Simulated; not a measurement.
# X-ray emission from the valence band of NbSi₂

NbSi₂ in the hexagonal space group P6₄22, with a = 4.794 Å and c = 6.589 Å. An r²SCAN calculation by the program (a plane-wave cutoff of 500 eV and 12 × 12 × 6 k-points); the density of states was taken on 12 × 12 × 8 k-points. Each emission line was made from the density of states around the emitting atom, broadened by 0.8 eV (Gaussian, full width) and by the core hole's lifetime, without transition matrix elements; energies count from the Fermi level, not from the core level.

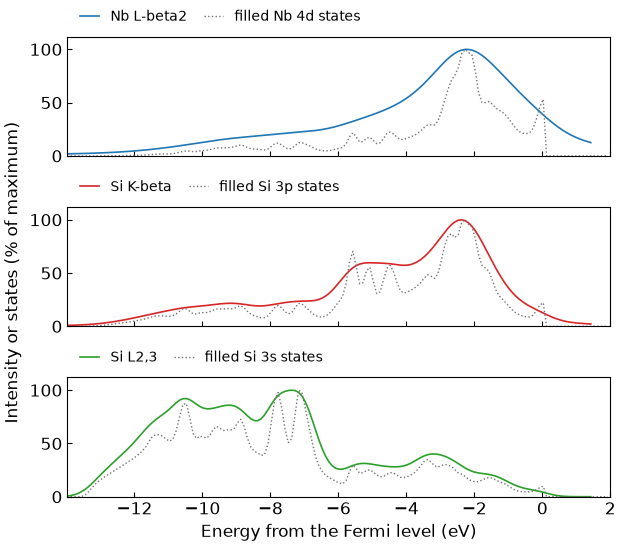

Maxima of at least 15 % of a line's height: Nb L-beta2 at −2.2 eV; Si K-beta at −9.2 eV (22 %), −5.1 eV (60 %) and −2.4 eV (100 %); Si L2,3 at −10.5 eV (92 %), −9.2 eV (86 %), −7.3 eV (100 %), −5.2 eV (31 %) and −3.2 eV (40 %). Each line shows only some of the states around its own atom: Nb L-beta2 the d states of Nb; Si K-beta the p states of Si; Si L2,3 the s and d states of Si (this run's projection holds Si 3s alone).

Cost of the run (SCF, states at listed k-points, bands and DOS, r2SCAN, NbSi2, 9 atoms, k-mesh 12×12×6, cutoff 500 eV, dense mesh 12×12×8): 48 s of wall time on 4 threads of AMD EPYC 7B13 (Zen 3), shared host.
